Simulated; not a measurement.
# V_F (−1) in a 54-atom cell of LiF (Fm-3m), part 2 of 2

Wanted: the geometry of V_F at charge −1 in LiF (Fm-3m), and the states that it brings. We take a cell of 54 host atoms with 1 F taken out.

Plane-wave PAW DFT, PBEsol and HSE06; relaxation and single points of a defect supercell at fixed charge in a uniform background.

So far: Starting point; Geometry, PBEsol.

### 3. Geometry, HSE06

Level of this step: plane-wave PAW DFT, HSE06; relaxation of all atoms of a supercell at fixed charge in a uniform background; PAW set soft_1.

A change of functional changes the forces, most of all where a carrier localises, so the structure is relaxed again under HSE06.

The sampling is now the zone centre alone.

Input file qm1.hrelax/input.yaml:

```yaml
crystal:
  checkpoint: "../qm1.relax.run"
  host: checkpoint
total_charge: -1
basis:
  ecutwfc: 420
  xc_grid: 2
hamiltonian:
  xc: hse06
  pseudopotentials: { kind: paw, paw: { folder: soft_1 } }
kpoints:
  mp_grid: { grid: [1, 1, 1] }
scf:
  occupations: { method: fixed }
  max_iter: 60
output:
  forces: true
  charged_corrections:
    epsilon: 2.09
    static_epsilon: 9.46
    defect_position: [0.5, 0.5, 0.5]
relax:
  f_tol: 0.03
  max_steps: 40
  escape_saddle: false
checkpoint:
  read: "../qm1.relax.run"
  write: "../qm1.hrelax.run"
  compress: false
  write_wavefunctions: true
  write_every: 100000
```

Started as:

```
$ dft run input.yaml --threads 4 --pin off --max-ram 14131MiB --backend cpu --events-out ev --progress --plain --runs-dir out
```

Numbers of over 12 decimals in the logs are rounded to 6 here.

Log:

```text
[...]
Warning: checkpoint.read: hamiltonian.xc differs: saved pbesol, current hse06; the SCF iterates under this deck's functional from the saved state
crystal.checkpoint: the structure is that of <dir>, a `relax` run, at its step 5: its result, under pbesol at a charge of -1 e; 53 atoms read, 0 with a starting moment; this deck's functional is hse06; crystal.structure_sha256 for this input is
exact exchange: scf.exx.singularity resolves to wigner_seitz, which cuts the screened interaction at the faces of the exchange supercell's Wigner-Seitz cell, so that each pair interacts once, at the shortest of its separations (the periodic images that this [...]
[...]
davidson cushion auto → on  (no smearing: the cushion is to keep the highest requested band from converging to the state above it; pin scf.eigensolver.cushion to override)
Crystal: 53 atoms, lattice volume = 434.138 Å³
Basis set: ecut = 420 eV, 8441 PW (Γ), exchange–correlation on 120×120×120 points (8 copies of the dense FFT grid, shifted against one another)
Bands: 185, of which v1, the nominal top of the filled ones, is band 132 counted from 1 (131 counted from 0)
Symmetry: 1 space group operations
[...]
k-points: 1
[...]
SCF iter   7: F=-26615.634153 eV  HF=-26615.634153 eV  |F-HF|=5.02e-8  |Δ(HF+E_count)|=   5.86e-7  Δρ=3.21e-6  dr2=1.86e-8  ethr=1.39e-10  ⟨swp⟩=5.0  Hψ=561  notcnv=0
SCF 1 converged in 7 iterations: F = -26615.634153 eV  dr2 = 1.86e-8
[...]
Exchange kernel: α = 0.2500, screened, ω = 0.2079 Å⁻¹, Wigner–Seitz truncation, v(0) = 756.1773 eV·Å³, q-mesh 1×1×1, nearest image of the exchange supercell L = 8.50 Å, pair-density grid 36×36×36, without the augmentation charges, whose exchange is taken in [...]
Frozen-core exchange: fock
[...]
SCF iter   7: F=-26614.470282 eV  HF=-26614.470329 eV  |F-HF|=4.76e-5  |Δ(HF+E_count)|=   7.41e-5  Δρ=2.41e-5  dr2=5.60e-6  ethr=4.58e-9  ⟨swp⟩=4.0  Hψ=656  notcnv=0
SCF 2 stopped early in 7 iterations: F = -26614.470282 eV  dr2 = 5.60e-6
  Residual-converged pass: ⟨swp⟩=2.0  Hψ=354  notcnv=0  max |occ|·‖R‖ = 5.5e-6 eV (tolerance 6.7e-6 eV)  dr2=5.60e-6  dr2_onsite=1.77e-7  max |Δocc| = 0.0e0
hybrid outer 1: dexx = +6.446e-2 eV, tail = 1.15e-4 eV
SCF iter   1: F=—  HF=-26614.471993 eV  |F-HF|=—  |Δ(HF+E_count)|=         —  Δρ=5.13e-5  dr2=8.07e-6  ethr=2.18e-7  ⟨swp⟩=4.0  Hψ=484  notcnv=0
[...]
SCF iter   4: F=-26614.471992 eV  HF=-26614.471992 eV  |F-HF|=1.02e-10  |Δ(HF+E_count)|=   2.75e-8  Δρ=7.28e-7  dr2=1.41e-9  ethr=4.66e-11  ⟨swp⟩=3.0  Hψ=480  notcnv=0
SCF 3 converged in 4 iterations: F = -26614.471992 eV  dr2 = 1.41e-9
[...]
hybrid outer 2: dexx = +1.266e-6 eV, tail = 3.16e-8 eV, Δε = 5.48e-4 eV (about 9.38e-6 eV left of the loop's levels), ΔF = 1.26e-3 eV/Å (tail 1.89e-4)
relax step   1: F+E_penalty+E_count = -26614.47199280 eV  Δ(F+E_penalty+E_count) = +0.000e0 eV  max|allowed force component| = 1.906e-2 eV/Å  Δτ_max = 0.0000 Å  (18 SCF iters, accepted)
hybrid SCF converged: 2 outer / 11 inner (+7 warm-up), last move |dexx| = 1.27e-6 eV, tail = 3.16e-8 eV
Stability not checked: this state was not tested for a lower state beside it, because the functional holds exact exchange (a hybrid, or Hartree-Fock), whose exchange loop this test does not read (fock_operator; see scf.lower_state_search)
Free energy (F): -26614.471993 eV
[...]
Internal energy: -26614.471993 eV  (E = F + TS)
E sigma→0 (E₀):  -26614.471993 eV
Fermi energy:    7.261723 eV
[...]
--- Forces (eV/Å), atoms counted from 1 ---
  atom   1  Li    -0.00149449    -0.00117582    -0.00183892
  atom   2  F     -0.00233356    -0.00252576    -0.00087219
  [... 7 atoms left out ...]
  atom  10  F      0.01690043    -0.00598548    -0.00534656
  [... 11 atoms left out ...]
  atom  22  F     -0.00738648     0.01905706    -0.01020198
  [... 3 atoms left out ...]
  atom  26  F     -0.00572393    -0.00666417     0.01157903
  [... 1 atom left out ...]
  atom  28  Li     0.00314376     0.00419191     0.01804316
  [... 2 atoms left out ...]
  atom  31  F     -0.00231010    -0.00951999     0.00725867
  atom  32  Li     0.00415642     0.01740691     0.00446631
  [... 1 atom left out ...]
  atom  34  Li    -0.01830352    -0.00359609     0.00057006
  [... 9 atoms left out ...]
  atom  44  Li     0.01667308     0.00392055     0.00524187
  [... 1 atom left out ...]
  atom  46  Li    -0.00311227    -0.01692235    -0.00500632
  [... 3 atoms left out ...]
  atom  50  Li    -0.00175787    -0.00455635    -0.01643469
  [... 3 atoms left out ...]
  max |Σ_I F_I| component: 1.75e-5 eV/Å
--- Charged-cell corrections in eV (Makov–Payne, q = -1.000 e, ε = 9.460) ---
[...]
E_corr1          = +0.290309  (monopole, q²α_M/2εL)
[...]
--- Band table (eV) ---
[...]
guard bands above this table: 17 of the run's 185 bands. The solve was not asked for them (output.publish_guard_bands: true or output.eigenvalues: true publishes all)
--- Relaxed structure (1 steps of the walk, 1 accepted, 0 SCFs on fresh bases) ---
  F+E_penalty+E_count = -26614.47199280 eV   max|allowed force component| = 1.906e-2 eV/Å
  atoms:
    - { symbol: Li, position: [0.000347, 0.000221, 0.000296] }
    - { symbol: F, position: [0.166888, 0.166704, 0.166888] }
    [... 7 atoms left out ...]
    - { symbol: F, position: [0.159626, 0.499940, 0.500059] }
    [... 11 atoms left out ...]
    - { symbol: F, position: [0.500058, 0.159601, 0.499967] }
    [... 3 atoms left out ...]
    - { symbol: F, position: [0.500162, 0.499964, 0.159589] }
    [... 1 atom left out ...]
    - { symbol: Li, position: [0.340274, 0.340251, 0.659911] }
    [... 2 atoms left out ...]
    - { symbol: F, position: [0.500334, 0.841012, 0.159489] }
    - { symbol: Li, position: [0.340330, 0.659702, 0.340428] }
    [... 1 atom left out ...]
    - { symbol: Li, position: [0.340550, 0.659969, 0.660431] }
    [... 9 atoms left out ...]
    - { symbol: Li, position: [0.659765, 0.340181, 0.340441] }
    [... 1 atom left out ...]
    - { symbol: Li, position: [0.660202, 0.340568, 0.660250] }
    [... 3 atoms left out ...]
    - { symbol: Li, position: [0.660190, 0.659913, 0.340842] }
    [... 3 atoms left out ...]
```

Wall time 30 s (4 threads of Arm Neoverse V1, shared host); peak memory 0.91 GiB.

Hardly anything moved in the relaxation; the energy changed by under 0.2 meV an atom.

The largest force component ends at 0.0191 eV/Å, within the tolerance of 0.03 eV/Å.

### 4. Single point

Exact exchange opens the gap and lessens the self-interaction that spreads bound carriers; this run is a single point that starts from the saved hybrid relaxation. This run also reports how far each state near the gap is spread.

Input file qm1.hyb/input.yaml:

```yaml
crystal:
  checkpoint: "../qm1.hrelax.run"
  host: checkpoint
total_charge: -1
basis:
  ecutwfc: 420
  xc_grid: 2
hamiltonian:
  xc: hse06
  pseudopotentials: { kind: paw, paw: { folder: soft_1 } }
kpoints:
  mp_grid: { grid: [1, 1, 1] }
scf:
  occupations: { method: fixed }
  max_iter: 60
output:
  forces: true
  charged_corrections:
    epsilon: 2.09
    static_epsilon: 9.46
    defect_position: [0.5, 0.5, 0.5]
  eigenvalues: true
  eigenstates: { localisation: true }
  populations: true
checkpoint:
  read: "../qm1.hrelax.run"
  write: "../qm1.hyb.run"
  compress: false
  write_wavefunctions: false
  write_every: 100000
```

Log:

```text
[...]
Crystal: 53 atoms, lattice volume = 434.138 Å³
Basis set: ecut = 420 eV, 8441 PW (Γ), exchange–correlation on 120×120×120 points (8 copies of the dense FFT grid, shifted against one another)
Bands: 185, of which v1, the nominal top of the filled ones, is band 132 counted from 1 (131 counted from 0)
Symmetry: 1 space group operations
[...]
k-points: 1
[...]
Stability of the state it starts from, as read at its close in the unpolarized treatment: not read, because the functional holds exact exchange (a hybrid, or Hartree-Fock), whose exchange loop this test does not read (fock_operator)
[...]
Frozen-core exchange: fock
[...]
SCF iter   2: F=-26614.471993 eV  HF=-26614.471993 eV  |F-HF|=1.16e-10  |Δ(HF+E_count)|=  5.42e-10  Δρ=6.60e-7  dr2=5.51e-10  ethr=4.10e-12 (applied; sched 1.00e-12)  ⟨swp⟩=3.0  Hψ=420  notcnv=0
SCF 1 converged in 2 iterations: F = -26614.471993 eV  dr2 = 5.51e-10
[...]
[... 3 atoms left out ...]
  atom  50  Li    -0.00175756    -0.00455592    -0.01643143
  [... 3 atoms left out ...]
  max |Σ_I F_I| component: 5.41e-6 eV/Å
--- Charged-cell corrections in eV (Makov–Payne, q = -1.000 e, ε = 2.090 of the electrons, 9.460 with the ions) ---
[...]
E_corr1          = +1.314032  (monopole, q²α_M/2εL)
  F Makov-Payne    = n/a  (the rows are of the electrons' constant alone; dft place-levels tells what screens the charge)
[...]
--- Band table (eV) ---
[...]
--- Löwdin populations: 53 sites ---
  site symbol       q [e]
     0     Li      2.2146
     1      F      7.7462
  [... 7 atoms left out ...]
     9      F      7.7529
  [... 11 atoms left out ...]
    21      F      7.7529
  [... 3 atoms left out ...]
    25      F      7.7529
  [... 1 atom left out ...]
    27     Li      2.3934
  [... 2 atoms left out ...]
    30      F      7.7528
    31     Li      2.3933
  [... 1 atom left out ...]
    33     Li      2.3932
  [... 9 atoms left out ...]
    43     Li      2.3934
  [... 1 atom left out ...]
    45     Li      2.3934
  [... 3 atoms left out ...]
    49     Li      2.3934
  [... 3 atoms left out ...]
  spilling = 0.006238 (of n_electrons = 264.000000)
[key lines of the parts left out:]
Free energy (F): -26614.471993 eV
Fermi energy:    7.261720 eV
```

It took 24 s on 4 threads; peak memory 0.93 GiB; 83 s of CPU time.

Under HSE06 at the zone centre alone the largest force component on this structure is 0.02 eV/Å.

States next to the filling edge at the first k-point, on the run's own zero (eigenstates.tsv). The participation number counts the atoms that a state is spread over, of 53; bands count from 0.

| spin | band | energy (eV) | occupation | participation | largest share on | share |
| --- | --- | --- | --- | --- | --- | --- |
| both | 126 | -1.011 | 2.00 | 16.4 | F45 | 0.10 |
| both | 127 | -1.009 | 2.00 | 17.9 | F43 | 0.09 |
| both | 128 | -0.912 | 2.00 | 27.4 | F41 | 0.04 |
| both | 129 | -0.912 | 2.00 | 27.6 | F18 | 0.05 |
| both | 130 | -0.911 | 2.00 | 27.4 | F14 | 0.04 |
| both | 131 | 7.262 | 2.00 | 8.9 | Li28 | 0.14 |
| both | 132 | 10.863 | 0.00 | 48.0 | Li1 | 0.04 |
| both | 133 | 11.920 | 0.00 | 34.8 | Li44 | 0.06 |
| both | 134 | 11.922 | 0.00 | 34.7 | Li28 | 0.06 |
| both | 135 | 11.932 | 0.00 | 35.7 | Li34 | 0.05 |
| both | 136 | 12.277 | 0.00 | 33.6 | F2 | 0.04 |

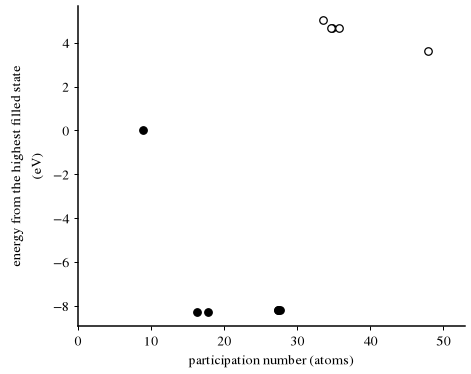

States next to the filling edge at the first k-point: energy against spread. Filled marks are occupied, open marks empty.

Under HSE06 at the zone centre alone, the highest filled state is spread over 9 of 53 atoms, and the lowest empty one, 3.60 eV above it, is spread over 48 of 53 atoms.

Valence electrons by atom (Löwdin), nearest atoms first, with the excess over far atoms of the same element, which can also hold differences between inequivalent host sites (the log counts sites from 0):

| atom | distance from the centre (Å) | electrons | excess |
| --- | --- | --- | --- |
| Li32 | 1.92 | 2.393 | 0.178 |
| Li44 | 1.92 | 2.393 | 0.178 |
| Li28 | 1.92 | 2.393 | 0.178 |
| Li50 | 1.92 | 2.393 | 0.178 |
| Li34 | 1.93 | 2.393 | 0.178 |
| Li46 | 1.93 | 2.393 | 0.178 |
| F26 | 2.89 | 7.753 | 0.007 |
| F10 | 2.89 | 7.753 | 0.006 |

### 5. Single point

Exact exchange opens the gap and lessens the self-interaction that spreads bound carriers; this run is a single point that starts from the saved hybrid relaxation.

The sampling is now one point at (¼, ¼, ¼).

qm1.hybq/input.yaml, as its differences from qm1.hyb/input.yaml of step 4:

```diff
@@ -11,3 +11,3 @@
 kpoints:
-  mp_grid: { grid: [1, 1, 1] }
+  mp_grid: { grid: [1, 1, 1], shift: [0.25, 0.25, 0.25] }
 scf:
@@ -22,7 +22,5 @@
   eigenvalues: true
-  eigenstates: { localisation: true }
-  populations: true
 checkpoint:
   read: "../qm1.hrelax.run"
-  write: "../qm1.hyb.run"
+  write: "../qm1.hybq.run"
   compress: false
```

Log:

```text
[...]
Warning: kpoints.mp_grid.shift: disabling space-group detection — at a shift other than 0 and half a step a hybrid functional's run that is held to the crystal's symmetry can end above its lowest state, and by default nothing tells of it, so the full k-mesh [...]
[...]
Crystal: 53 atoms, lattice volume = 434.138 Å³
Basis set: ecut = 420 eV, 8441 PW (Γ), exchange–correlation on 120×120×120 points (8 copies of the dense FFT grid, shifted against one another)
Bands: 185, of which v1, the nominal top of the filled ones, is band 132 counted from 1 (131 counted from 0)
Symmetry: 1 space group operations
k-points: 1
[...]
SCF iter   5: F=-26615.758732 eV  HF=-26615.758733 eV  |F-HF|=1.51e-6  |Δ(HF+E_count)|=   1.78e-4  Δρ=1.20e-4  dr2=3.45e-5  ethr=1.39e-8  ⟨swp⟩=5.0  Hψ=913  notcnv=0
SCF 1 stopped early in 5 iterations: F = -26615.758732 eV  dr2 = 3.45e-5
[...]
Frozen-core exchange: fock
[...]
--- Forces (eV/Å), atoms counted from 1 ---
  atom   1  Li    -0.00151149    -0.00116874    -0.00181123
  atom   2  F     -0.00119075    -0.00137576     0.00027994
  [... 7 atoms left out ...]
  atom  10  F      0.00639179    -0.01319099    -0.01251700
  [... 11 atoms left out ...]
  atom  22  F     -0.01469949     0.00852926    -0.01743488
  [... 3 atoms left out ...]
  atom  26  F     -0.01294765    -0.01382189     0.00105988
  [... 1 atom left out ...]
  atom  28  Li    -0.00120853    -0.00019412     0.05306776
  [... 2 atoms left out ...]
  atom  31  F     -0.00230984    -0.01755454     0.01534126
  atom  32  Li    -0.00021231     0.05243701     0.00008922
  [... 1 atom left out ...]
  atom  34  Li    -0.05332083     0.00076007     0.00489386
  [... 9 atoms left out ...]
  atom  44  Li     0.05172788    -0.00045061     0.00088598
  [... 1 atom left out ...]
  atom  46  Li     0.00121518    -0.05196146    -0.00062264
  [... 3 atoms left out ...]
  atom  50  Li     0.00259143    -0.00018941    -0.05147061
  [... 3 atoms left out ...]
  max |Σ_I F_I| component: 6.91e-5 eV/Å
[...]
E_corr1          = +1.314032  (monopole, q²α_M/2εL)
[...]
--- Band table (eV) ---
[...]
[key lines of the parts left out:]
Free energy (F): -26614.570388 eV
Fermi energy:    7.354388 eV
```

Wall time 75 s (4 threads); peak memory 1.1 GiB; 4.3 min of CPU time.

Under HSE06 at one point at (¼, ¼, ¼) the largest force component on this structure is 0.05 eV/Å. Filled and empty levels lie 3.67 eV apart, against 2.45 eV under PBEsol at the same k-points.

From the caveats of place-levels on the HSE06 run of this state at one point at (¼, ¼, ¼), each cut to its opening words:

- charge −1: how wide its charge is, is not read beside other atoms or cores, and a band state would take no correction
- charge −1: its alignment with the host at atomic sites is doubtful: the cell is too small to show whether the defect's potential has decayed: take a larger one

### 6. Summary of results

| Property | Result |
| --- | --- |
| charge | −1 |
| total moment | none, the run has no spin polarisation |
| energy gained in the first finished relaxation of this state as set up | 0.84 eV, from the randomly displaced start |
| largest displacement from the ideal sites (PBEsol) | 0.08 Å |
| atoms nearest to the centre (PBEsol) | Li 1.92, Li 1.92, Li 1.92, Li 1.92, Li 1.93, Li 1.93 Å |
| correction by place-levels, image charge and alignment (HSE06) | 0.50 eV |
| highest filled state at the first k-point | spread over 9 of 53 atoms |
| lowest empty state at the first k-point | 3.60 eV above it, spread over 48 of 53 atoms |

**Reading.** At charge −1 the cell relaxes by 0.84 eV from its start (a figure that depends in part on that start) in its first finished relaxation; after the last one (PBEsol) atoms stand up to 0.08 Å from the ideal sites; at the first k-point the highest filled state is spread over 9 of 53 atoms and the lowest empty one lies 3.60 eV above it. place-levels (HSE06) holds charge −1 at 0 μB, and puts (0/−1) at 9.15 eV above the valence top, with a gap of 11.55 eV. The energy fell by 0.842 eV from the randomly displaced start; against the sites as typed, Li50 ends farthest off, by 0.08 Å, once the mean shift is taken out. The forces under HSE06 were under the tolerance (0.03 eV/Å) from the start, so no atom moved. What this leaves open: one k-point off the zone centre stands for the whole zone; the images are only 8.5 Å apart.

[Logs are printed without paths, hosts, clocks, repeated set-up lines and the standing remarks that a program may print on its own settings, such as how far it seeks lower states.]

[Hosts, paths, dates, database ids (printed as entryN), source tags and the programs' standing remarks are cut or masked in the printed files.]

[A defect's name tells the site on which it was built; relaxed atoms can leave that site.]

[For some hosts the program warned that the k-mesh of the response run may be too coarse for force constants and the static dielectric constant; such warnings are not shown here.]
